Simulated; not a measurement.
# Formation energy of H_i in AlH₃

An H interstitial, placed in a void with 6 neighbours (H_i) in AlH₃ (R3̄c), in a supercell of 64 atoms. The energies are r²SCAN results of an electronic-structure code, at geometries from PBEsol. Zero on the horizontal axis is the valence edge.

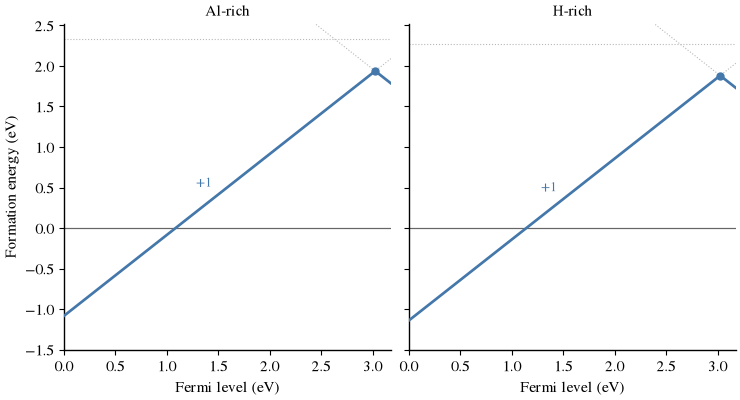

From the valence edge to the conduction edge the lowest charge state goes +1 → −1. The transition level is ε(+1/−1) = 3.02 eV, counted from the valence edge. 0 is never the lowest state: the defect goes from +1 straight to −1, which is called negative-U behaviour. ε(+1/−1) lies so close to a band edge that a cell of 64 atoms can't tell it from a shallow level. Going from Al-rich to H-rich conditions lowers all formation energies by 0.06 eV and leaves the transition levels where they are. Dotted lines continue the other charge states. Under Al-rich and H-rich conditions the energy falls below zero for some positions of the Fermi level, where the crystal would take up the defect by itself. Compounds other than the host aren't considered in these limits. Charge states from +1 to −1 were run. Only this site was run; in some charge states another one may be lower. Charged states carry corrections for the periodic images and the potential's zero, of up to 0.24 eV. The gap is 3.18 eV in r²SCAN, as a rule still less than the measured one. Whether AlH₃ takes this structure at room conditions isn't tested here.

Values given without a source come from calculations.

Measured cost of this study's runs, whether or not they are used above, all on 2 threads of Intel Xeon Platinum 8259CL at 2.50GHz (Skylake/Cascade Lake), shared host:

| run | level | formula | atoms | charge | k-mesh | cutoff | wall time |
| --- | --- | --- | --- | --- | --- | --- | --- |
| SCF | r2SCAN | Al16H49 | 65 | -1 | 1×1×1 | 500 eV | 14 s |
| SCF and fields at the nuclei | r2SCAN, spin-polarised | Al16H49 | 65 | 0 | 1×1×1 | 500 eV | 66 s |
| SCF | r2SCAN | Al16H49 | 65 | +1 | 1×1×1 | 500 eV | 14 s |
| SCF and bands | r2SCAN | AlH3 | 8 | 0 | 2×2×2 | 500 eV | 5.8 s |
| place-levels (post-processing) | r2SCAN | Al16H49 | 65 | 0 | – | – | 0.24 s |

Each time is that of one step. Some steps read the files of earlier runs, which need not all be listed here.
